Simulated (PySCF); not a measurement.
# C3HF7: NMR shifts in gas and solvents

Aim: compute the NMR shifts of C3HF7 (`FC(F)C(F)(F)C(F)(F)F`), and see what a dielectric continuum does where one was used.

Programs: PySCF 2.14.0, with density-fitted response routines of our own. Each step states its level of theory. These are calculated values for one molecule, in the gas phase or a continuum, unless marked as measured. Atoms are numbered from 0 throughout.

**Measured values to compare with.**

Wikipedia, Fluorine-19 nuclear magnetic resonance spectroscopy reports: 19F shift of F0, F2 against CFCl3 (phase not stated) -138 ppm.

How close the calculation comes is told below.

### Step 1. Starting geometry

11 atoms, charge 0, multiplicity 1; geometry from: GFN2-xTB. The atoms were then displaced at random by about 0.01 Å, so the start is not that level's minimum.

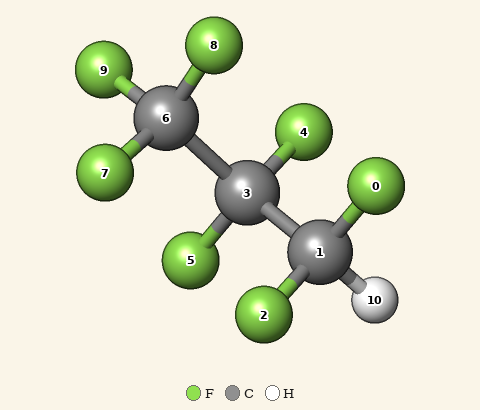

The starting geometry (fluorine green, carbon grey, hydrogen white), atoms numbered.

### Step 2. Optimising the geometry at PBE0-D3(BJ)/def2-TZVP

Job settings and geometry (Å):

```
{"job": {"xc": "PBE0", "basis": "def2-TZVP", "d3": "d3bj", "grid": 2, "shake": 0.01, "kind": "geom"}, "charge": 0, "multiplicity": 1}
F      1.315240     0.376710    -1.482520
C      1.300930     0.295020    -0.152890
F      1.255030     1.536310     0.349090
C      0.108600    -0.505780     0.330580
F      0.171950    -1.777290    -0.137350
F      0.100510    -0.576150     1.676790
C     -1.289940     0.074710    -0.103090
F     -1.447940     1.315840     0.355520
F     -1.408700     0.118240    -1.407240
F     -2.291910    -0.676670     0.377990
H      2.224330    -0.206780     0.177460
```

Command:

```console
$ OMP_NUM_THREADS=1 python probes_run.py task.json out
```

The driver reads the jobs from task.json and runs them one after another.

The program printed:

```text
step   0  E = -813.39293209  max force = 0.034698
step   1  E = -813.39394679  max force = 0.011833
step   2  E = -813.39544238  max force = 0.003138
step   3  E = -813.39555693  max force = 0.001732
step   4  E = -813.39556643  max force = 0.000479
step   5  E = -813.39556996  max force = 0.000280
optimisation converged
```

Run time: 4.5 min. Hardware: 1 thread of Arm Neoverse V2, shared host; peak memory 1.6 GiB.

Relaxation path:

```csv
step,energy from step 0 (eV),largest force component (eV/Å)
0,0.0000,1.7842
1,-0.0276,0.6085
2,-0.0683,0.1614
3,-0.0714,0.0891
4,-0.0717,0.0246
5,-0.0718,0.0144
```

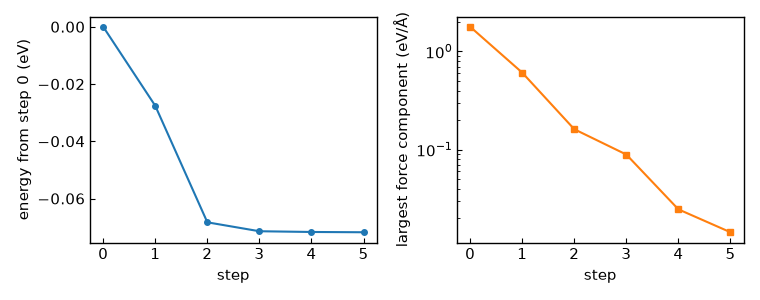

Energy and force, step by step.

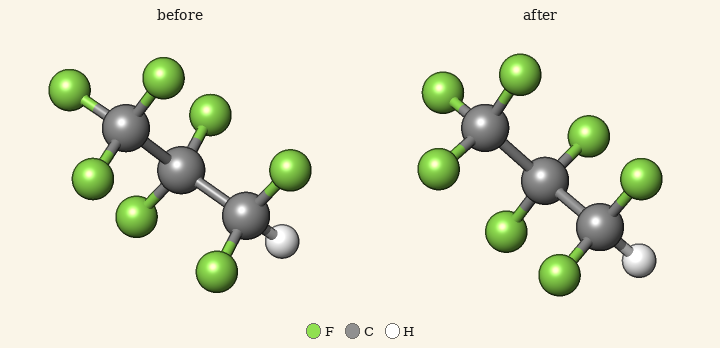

The geometry before (left) and after (right).

Close pairs (by a distance rule), those that changed most:

```csv
bond,before (Å),after (Å),change (Å)
C3–C6,1.575,1.549,-0.027
C1–C3,1.515,1.537,+0.022
C6–F8,1.310,1.326,+0.015
C6–F9,1.342,1.328,-0.014
C3–F4,1.356,1.343,-0.013
F0–C1,1.332,1.342,+0.010
C6–F7,1.333,1.326,-0.007
C1–H10,1.102,1.096,-0.006
```

The end geometry stands in the next job.

```csv
at the end point,value
point group (found at 0.08 Å tolerance),Cs
"rotational constants (GHz, main isotopes)","1.761, 1.181, 1.135"
dipole moment (D),1.44
```

### Step 3. Nuclear shieldings: PBE0/pcSseg-2

Job settings and geometry (Å):

```
{"job": {"kind": "nmr", "xc": "PBE0", "basis": "pcSseg-2"}, "charge": 0, "multiplicity": 1}
F      1.144406     0.672040    -1.545392
C      1.200119     0.590804    -0.207177
F      0.920664     1.795372     0.314389
C      0.198870    -0.457105     0.305712
F      0.562530    -1.646335    -0.201598
F      0.314086    -0.507070     1.642655
C     -1.294967    -0.231780    -0.034554
F     -1.723503     0.913688     0.477361
F     -1.479386    -0.214098    -1.347086
F     -2.010563    -1.223228     0.482676
H      2.206809     0.285085     0.098460
```

With the program's defaults for keys left out, this is: GIAO PBE0/pcSseg-2 NMR shielding, non-relativistic, gas phase.

The program printed:

```text
coarse grid: 11480 points
cycle   1  E = -813.1170894765  dE =  1.858e+00  |g| = 1.314e+00  |ddm| = 2.402e+00
cycle   2  E = -812.7082623384  dE =  4.088e-01  |g| = 2.145e+00  |ddm| = 1.454e+00
cycle   3  E = -813.3862540007  dE = -6.780e-01  |g| = 6.463e-02  |ddm| = 9.084e-01
cycle   4  E = -813.3865988453  dE = -3.448e-04  |g| = 4.579e-02  |ddm| = 5.530e-02
cycle   5  E = -813.3868996631  dE = -3.008e-04  |g| = 1.208e-02  |ddm| = 2.242e-02
cycle   6  E = -813.3869183632  dE = -1.870e-05  |g| = 2.276e-03  |ddm| = 5.112e-03
cycle   7  E = -813.3869191536  dE = -7.904e-07  |g| = 6.866e-04  |ddm| = 1.498e-03
final grid: 120224 points
cycle   8  E = -813.3797588784  dE = -1.441e-04  |g| = 6.049e-03  |ddm| = 4.129e-02
cycle   9  E = -813.3797531456  dE =  5.733e-06  |g| = 8.846e-03  |ddm| = 7.446e-03
cycle  10  E = -813.3797654311  dE = -1.229e-05  |g| = 5.332e-04  |ddm| = 3.935e-03
cycle  11  E = -813.3797654680  dE = -3.693e-08  |g| = 2.524e-04  |ddm| = 4.687e-04
cycle  12  E = -813.3797654781  dE = -1.006e-08  |g| = 5.720e-05  |ddm| = 1.624e-04
cycle  13  E = -813.3797654784  dE = -3.542e-10  |g| = 2.526e-05  |ddm| = 2.955e-05
converged SCF energy = -813.3797654784

GIAO shielding tensors (ppm)
atom      isotropic    diamagn.    paramagn.     s11        s22        s33       span
  0 F      323.568     466.834    -143.266    225.816    339.480    405.408    179.592
  1 C       66.066     238.155    -172.088     49.342     74.283     74.574     25.232
  2 F      323.022     466.806    -143.784    224.875    339.756    404.434    179.558
  3 C       67.936     243.912    -175.975     47.863     76.392     79.554     31.691
  4 F      315.783     466.784    -151.000    226.091    352.190    369.069    142.979
  5 F      315.850     466.795    -150.945    225.609    352.010    369.932    144.324
  6 C       55.439     241.726    -186.287     43.009     60.006     63.302     20.293
  7 F      264.841     467.592    -202.751    191.307    267.366    335.851    144.544
  8 F      264.740     467.578    -202.838    191.394    267.364    335.461    144.067
  9 F      266.211     465.276    -199.065    192.270    259.144    347.219    154.949
 10 H       25.642      27.562      -1.920     23.802     24.523     28.600      4.798
```

Wall time 74 s (1 thread of Arm Neoverse V2, shared host); peak memory 1.6 GiB.

Shifts follow as δ = σ(reference) − σ, with reference shieldings (ppm) from runs at the same level and on the same kind of geometry: 1H TMS 31.52, 13C TMS 186.0, 19F CFCl3 174.3. The references are single molecules in the gas phase, so shifts against H2O, NH3, PH3, H3PO4 or CFCl3 are not on the usual liquid scales and can be off by tens of ppm. Atoms listed in one row are averaged.

```csv
atoms,environment,σ (ppm),δ (ppm),measured
C6,CF3 carbon,55.4,130.6,–
C1,sp3 CH bonded to 2 F,66.1,120.0,–
C3,fully substituted sp3 carbon bonded to 2 F,67.9,118.1,–
H10,hydrogen on an sp3 CH bonded to 2 F,25.64,5.88,–
"F7, F8, F9",fluorine of a CF3 group,265.3,-91.0,–
"F4, F5",fluorine of a CF2 group,315.8,-141.5,–
"F0, F2",fluorine of a CF2 group,323.3,-149.0,-138.0
```

Sources of the measured values: Wikipedia, Fluorine-19 nuclear magnetic resonance spectroscopy, against CFCl3.

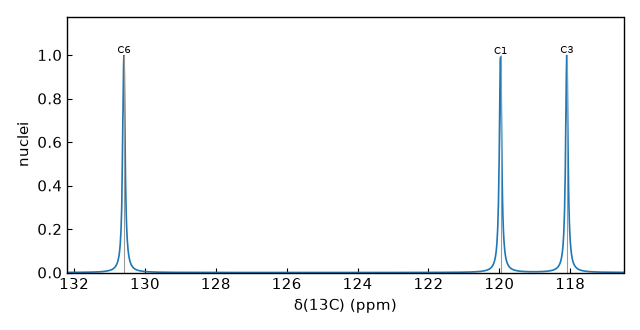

13C lines at the computed shifts, without couplings. Lines are broadened to a width of 0.08 ppm (Lorentzian).

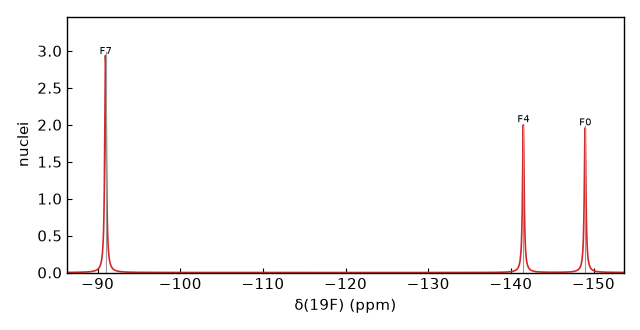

19F lines at the computed shifts, without couplings. Lines are broadened to a width of 0.23 ppm (Lorentzian).

Charges from the same density, by scheme (e):

```csv
atoms,Mulliken,IAO,Hirshfeld,ESP fit
"F0, F2",-0.24,-0.28,-0.09,-0.14
C1,0.46,0.43,0.13,0.18
C3,0.48,0.51,0.14,0.08
"F4, F5",-0.24,-0.28,-0.08,-0.11
C6,0.65,0.81,0.24,0.47
"F7, F8, F9",-0.22,-0.26,-0.08,-0.13
```

ESP fit charges:

```csv
atom,value (e)
F0,-0.14
C1,0.18
F2,-0.14
C3,0.08
F4,-0.11
F5,-0.11
C6,0.47
F7,-0.13
F8,-0.13
F9,-0.14
H10,0.17
```

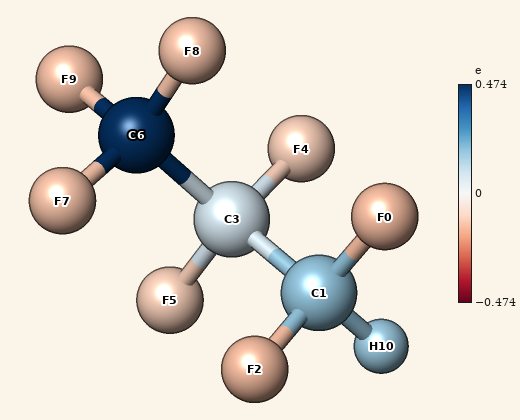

ESP fit charges, as colours on the atoms.

Mayer bond orders: F0–C1 1.01, C1–F2 1.01, C1–C3 0.95, C3–F4 0.99, C3–F5 0.99, C3–C6 0.94, C6–F7 1.06, C6–F8 1.06, C6–F9 1.05.

The fields below are evaluated on a grid from the run's orbitals.

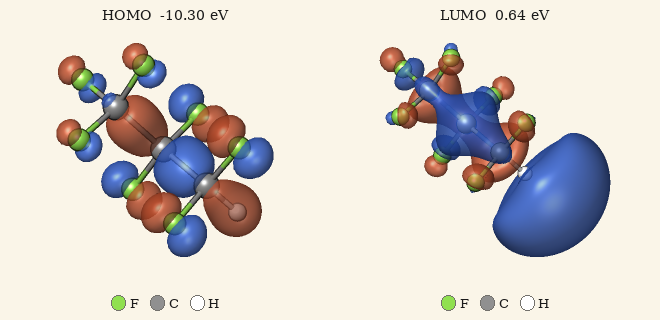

PBE0/pcSseg-2 orbitals near the gap, drawn at the value that encloses 70 % of each; the two colours are the two signs.

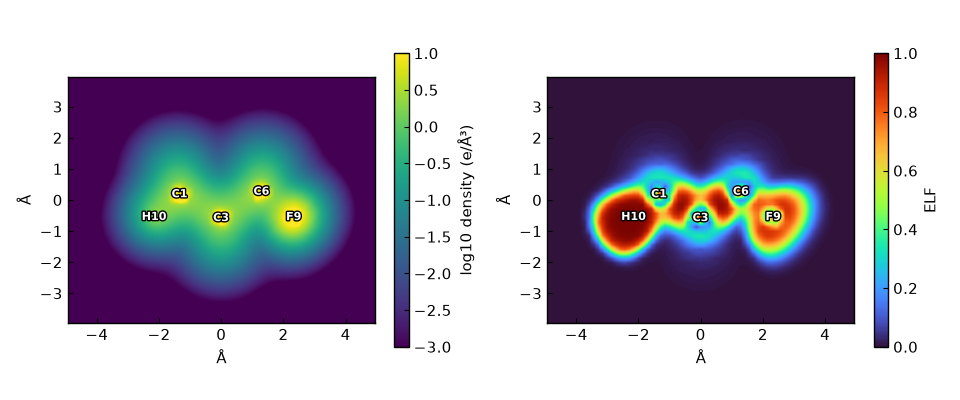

Density (left) and ELF (right) in a plane through or near 5 of the atoms.

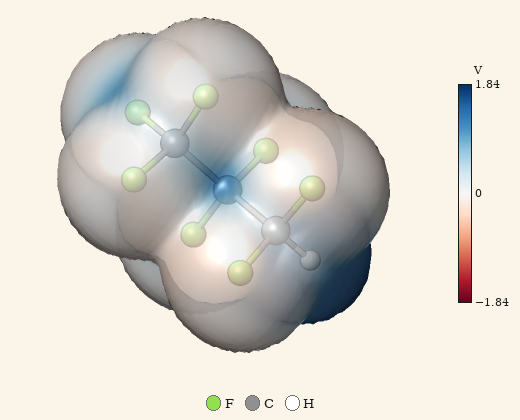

The potential that a unit positive charge feels on the 0.002 e/bohr³ surface, from -0.29 V near F2 to 1.84 V near H10.

### Step 4. Shielding tensors: KT3/pcSseg-2

Settings changed since step 3:

```diff
@@ -1,2 +1,2 @@
-{"job": {"kind": "nmr", "xc": "PBE0", "basis": "pcSseg-2"}, "charge": 0, "multiplicity": 1}
+{"job": {"kind": "nmr", "xc": "KT3", "basis": "pcSseg-2", "pop": false}, "charge": 0, "multiplicity": 1}
 F      1.144406     0.672040    -1.545392
```

With the program's defaults for keys left out, this is: GIAO KT3/pcSseg-2 NMR shielding, non-relativistic, gas phase.

The program printed:

```text
coarse grid: 11480 points
cycle   1  E = -823.7744812599  dE =  1.839e+00  |g| = 1.637e+00  |ddm| = 2.378e+00
cycle   2  E = -822.4594294407  dE =  1.315e+00  |g| = 3.378e+00  |ddm| = 2.056e+00
cycle   3  E = -824.1564821319  dE = -1.697e+00  |g| = 1.644e-01  |ddm| = 1.530e+00
cycle   4  E = -824.1598991244  dE = -3.417e-03  |g| = 1.069e-01  |ddm| = 2.402e-01
cycle   5  E = -824.1617817800  dE = -1.883e-03  |g| = 3.532e-02  |ddm| = 7.994e-02
cycle   6  E = -824.1619696199  dE = -1.878e-04  |g| = 7.571e-03  |ddm| = 2.295e-02
cycle   7  E = -824.1619777129  dE = -8.093e-06  |g| = 2.460e-03  |ddm| = 5.132e-03
final grid: 120224 points
cycle   8  E = -824.1485883034  dE = -6.028e-04  |g| = 4.879e-02  |ddm| = 1.517e-01
cycle   9  E = -824.1478475676  dE =  7.407e-04  |g| = 8.549e-02  |ddm| = 4.987e-02
cycle  10  E = -824.1488980002  dE = -1.050e-03  |g| = 5.570e-03  |ddm| = 3.481e-02
cycle  11  E = -824.1489040220  dE = -6.022e-06  |g| = 1.088e-03  |ddm| = 5.008e-03
cycle  12  E = -824.1489041373  dE = -1.153e-07  |g| = 6.671e-04  |ddm| = 7.411e-04
cycle  13  E = -824.1489042050  dE = -6.774e-08  |g| = 7.791e-05  |ddm| = 3.594e-04
cycle  14  E = -824.1489042058  dE = -7.437e-10  |g| = 4.028e-05  |ddm| = 6.324e-05
cycle  15  E = -824.1489042060  dE = -2.512e-10  |g| = 6.925e-06  |ddm| = 2.201e-05
converged SCF energy = -824.1489042060

GIAO shielding tensors (ppm)
atom      isotropic    diamagn.    paramagn.     s11        s22        s33       span
  0 F      307.926     469.130    -161.204    211.330    329.290    383.157    171.827
  1 C       64.325     239.336    -175.011     45.392     73.606     73.977     28.585
  2 F      307.368     469.092    -161.724    210.428    329.531    382.147    171.719
  3 C       66.720     245.681    -178.961     44.178     76.652     79.329     35.150
  4 F      301.821     468.823    -167.001    212.662    340.838    351.964    139.302
  5 F      301.870     468.846    -166.977    212.207    340.884    352.518    140.311
  6 C       54.175     243.560    -189.385     39.859     59.937     62.729     22.870
  7 F      253.374     469.930    -216.555    182.237    249.966    327.920    145.683
  8 F      253.264     469.909    -216.645    182.303    249.963    327.525    145.222
  9 F      254.480     466.973    -212.492    182.707    241.866    338.868    156.161
 10 H       25.608      27.824      -2.216     23.817     24.624     28.385      4.568
```

Wall time 77 s (1 thread of Arm Neoverse V2, shared host); peak memory 1.4 GiB.

Key values: δ C6 129.1, C1 118.9, C3 116.5, F7 -108.2, H10 6.02 ppm (means over like atoms).

### Step 5. Nuclear shieldings: wB97X-D/pcSseg-2

Settings changed since step 4:

```diff
@@ -1,2 +1,2 @@
-{"job": {"kind": "nmr", "xc": "KT3", "basis": "pcSseg-2", "pop": false}, "charge": 0, "multiplicity": 1}
+{"job": {"kind": "nmr", "xc": "wB97X-D", "basis": "pcSseg-2", "pop": false}, "charge": 0, "multiplicity": 1}
 F      1.144406     0.672040    -1.545392
```

With the program's defaults for keys left out, this is: GIAO wB97X-D/pcSseg-2 NMR shielding, non-relativistic, gas phase.

The program printed:

```text
coarse grid: 11480 points
cycle   1  E = -813.5791041062  dE =  2.021e+00  |g| = 1.475e+00  |ddm| = 2.373e+00
cycle   2  E = -813.4242744162  dE =  1.548e-01  |g| = 1.902e+00  |ddm| = 1.469e+00
cycle   3  E = -813.9383741671  dE = -5.141e-01  |g| = 7.605e-02  |ddm| = 7.741e-01
cycle   4  E = -813.9391769356  dE = -8.028e-04  |g| = 3.363e-02  |ddm| = 5.182e-02
cycle   5  E = -813.9393398028  dE = -1.629e-04  |g| = 1.200e-02  |ddm| = 1.988e-02
cycle   6  E = -813.9393597675  dE = -1.996e-05  |g| = 2.511e-03  |ddm| = 5.579e-03
cycle   7  E = -813.9393610303  dE = -1.263e-06  |g| = 6.400e-04  |ddm| = 2.204e-03
final grid: 120224 points
cycle   8  E = -813.9352098371  dE = -3.500e-04  |g| = 1.650e-02  |ddm| = 5.872e-02
cycle   9  E = -813.9352070325  dE =  2.805e-06  |g| = 1.722e-02  |ddm| = 1.175e-02
cycle  10  E = -813.9352430228  dE = -3.599e-05  |g| = 1.403e-03  |ddm| = 5.713e-03
cycle  11  E = -813.9352433649  dE = -3.422e-07  |g| = 4.413e-04  |ddm| = 1.104e-03
cycle  12  E = -813.9352433988  dE = -3.381e-08  |g| = 8.677e-05  |ddm| = 4.248e-04
cycle  13  E = -813.9352433999  dE = -1.116e-09  |g| = 3.107e-05  |ddm| = 6.463e-05
cycle  14  E = -813.9352434001  dE = -1.967e-10  |g| = 4.817e-06  |ddm| = 3.827e-05
converged SCF energy = -813.9352434001

GIAO shielding tensors (ppm)
atom      isotropic    diamagn.    paramagn.     s11        s22        s33       span
  0 F      327.147     466.489    -139.342    230.119    343.098    408.225    178.106
  1 C       66.329     238.064    -171.736     49.598     74.116     75.272     25.674
  2 F      326.627     466.462    -139.834    229.194    343.381    407.307    178.113
  3 C       67.518     243.756    -176.238     47.934     75.608     79.011     31.077
  4 F      318.725     466.371    -147.646    229.835    354.881    371.460    141.625
  5 F      318.784     466.382    -147.598    229.359    354.714    372.279    142.920
  6 C       55.431     241.541    -186.109     43.125     59.958     63.211     20.086
  7 F      268.120     467.165    -199.044    194.354    271.182    338.826    144.472
  8 F      268.027     467.164    -199.137    194.446    271.191    338.444    143.998
  9 F      269.966     465.155    -195.189    195.682    263.795    350.422    154.741
 10 H       25.789      27.418      -1.629     23.974     24.643     28.750      4.777
```

Run time: 91 s. Hardware: 1 thread of Arm Neoverse V2, shared host; peak memory 1.8 GiB.

This run: δ C6 130.9, C1 120.0, C3 118.8, F7 -83.8, H10 5.84 ppm (means over like atoms).

### Step 6. NMR shieldings: B97-2/pcSseg-2

Settings changed since step 5:

```diff
@@ -1,2 +1,2 @@
-{"job": {"kind": "nmr", "xc": "wB97X-D", "basis": "pcSseg-2", "pop": false}, "charge": 0, "multiplicity": 1}
+{"job": {"kind": "nmr", "xc": "B97-2", "basis": "pcSseg-2", "pop": false}, "charge": 0, "multiplicity": 1}
 F      1.144406     0.672040    -1.545392
```

Method: GIAO B97-2/pcSseg-2 NMR shielding, non-relativistic, gas phase.

The program printed:

```text
coarse grid: 11480 points
cycle   1  E = -813.6345485854  dE =  1.848e+00  |g| = 1.393e+00  |ddm| = 2.401e+00
cycle   2  E = -813.1252041051  dE =  5.093e-01  |g| = 2.339e+00  |ddm| = 1.510e+00
cycle   3  E = -813.9303872310  dE = -8.052e-01  |g| = 6.644e-02  |ddm| = 9.752e-01
cycle   4  E = -813.9307128079  dE = -3.256e-04  |g| = 5.228e-02  |ddm| = 7.125e-02
cycle   5  E = -813.9311270974  dE = -4.143e-04  |g| = 1.184e-02  |ddm| = 2.694e-02
cycle   6  E = -813.9311452577  dE = -1.816e-05  |g| = 2.590e-03  |ddm| = 6.162e-03
cycle   7  E = -813.9311463339  dE = -1.076e-06  |g| = 7.089e-04  |ddm| = 1.721e-03
final grid: 120224 points
cycle   8  E = -813.9109024786  dE = -1.475e-04  |g| = 1.441e-02  |ddm| = 5.604e-02
cycle   9  E = -813.9108757990  dE =  2.668e-05  |g| = 1.971e-02  |ddm| = 1.122e-02
cycle  10  E = -813.9109277111  dE = -5.191e-05  |g| = 1.511e-03  |ddm| = 7.139e-03
cycle  11  E = -813.9109281405  dE = -4.293e-07  |g| = 2.296e-04  |ddm| = 1.201e-03
cycle  12  E = -813.9109281462  dE = -5.769e-09  |g| = 1.292e-04  |ddm| = 1.693e-04
cycle  13  E = -813.9109281486  dE = -2.392e-09  |g| = 1.552e-05  |ddm| = 5.489e-05
cycle  14  E = -813.9109281487  dE = -2.842e-11  |g| = 4.574e-06  |ddm| = 8.891e-06
converged SCF energy = -813.9109281487

GIAO shielding tensors (ppm)
atom      isotropic    diamagn.    paramagn.     s11        s22        s33       span
  0 F      324.212     467.517    -143.305    227.915    341.677    403.044    175.130
  1 C       66.641     238.774    -172.133     49.715     74.658     75.549     25.835
  2 F      323.677     467.490    -143.813    227.004    341.943    402.084    175.080
  3 C       68.298     244.396    -176.098     48.198     76.698     79.999     31.801
  4 F      316.671     467.520    -150.849    227.830    353.658    368.526    140.696
  5 F      316.730     467.534    -150.804    227.362    353.507    369.321    141.959
  6 C       56.060     242.118    -186.058     43.590     60.666     63.924     20.334
  7 F      266.824     468.255    -201.431    194.052    268.192    338.227    144.175
  8 F      266.724     468.237    -201.513    194.133    268.190    337.848    143.715
  9 F      268.109     465.870    -197.761    194.860    260.370    349.096    154.236
 10 H       25.748      27.588      -1.840     23.941     24.632     28.671      4.729
```

Wall time 71 s (1 thread of Arm Neoverse V2, shared host); peak memory 1.7 GiB.

In short: δ C6 129.3, C1 118.7, C3 117.1, F7 -91.2, H10 5.89 ppm (means over like atoms).

[end of part 1 of 2]
